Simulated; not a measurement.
# Zn interstitial in ZnSe: how the atoms around it move

A Zn interstitial in ZnSe, a crystal with space group F4̄3m: neutral, in a supercell of 55 atoms. The atoms were relaxed with r²SCAN.

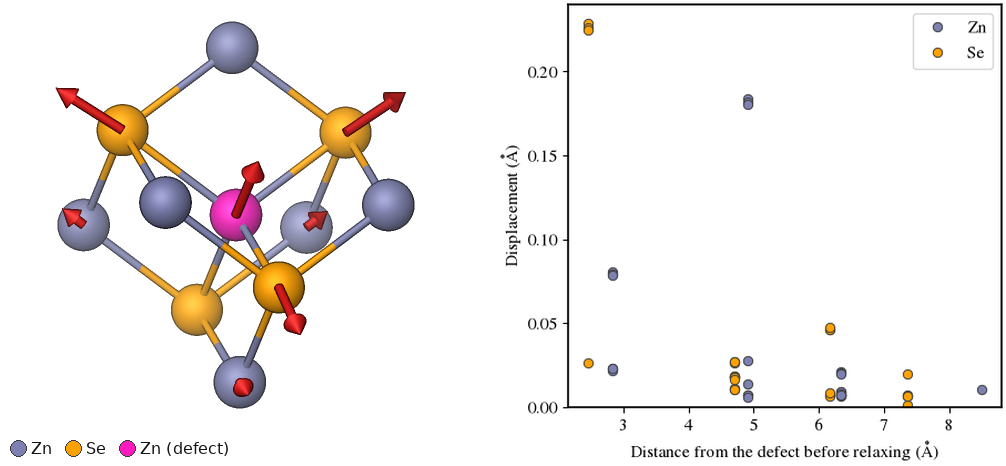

Left: the surroundings of the defect before relaxing, with arrows 6 times as long as the displacements. Right: how far each other atom moves.

The nearest neighbours of the Zn atom are four Se. Their distance from it grows from 2.45 to 2.62 Å on average. Three Zn from farther out come as near as that, 2.68–2.69 Å away. Zn itself leaves the site's centre by 0.23 Å. The largest displacement of another atom is 0.23 Å; beyond 6.0 Å, half the shortest distance between a defect and its periodic image, no atom moves by more than 0.05 Å.

Measured cost: 13 s on 1 × NVIDIA H100 80GB HBM3 with 5 threads of AMD EPYC 7R13 (Zen 3), shared host (relaxation of atoms, r2SCAN, Zn28Se27, 55 atoms, k-mesh 1×1×1, cutoff 500 eV).
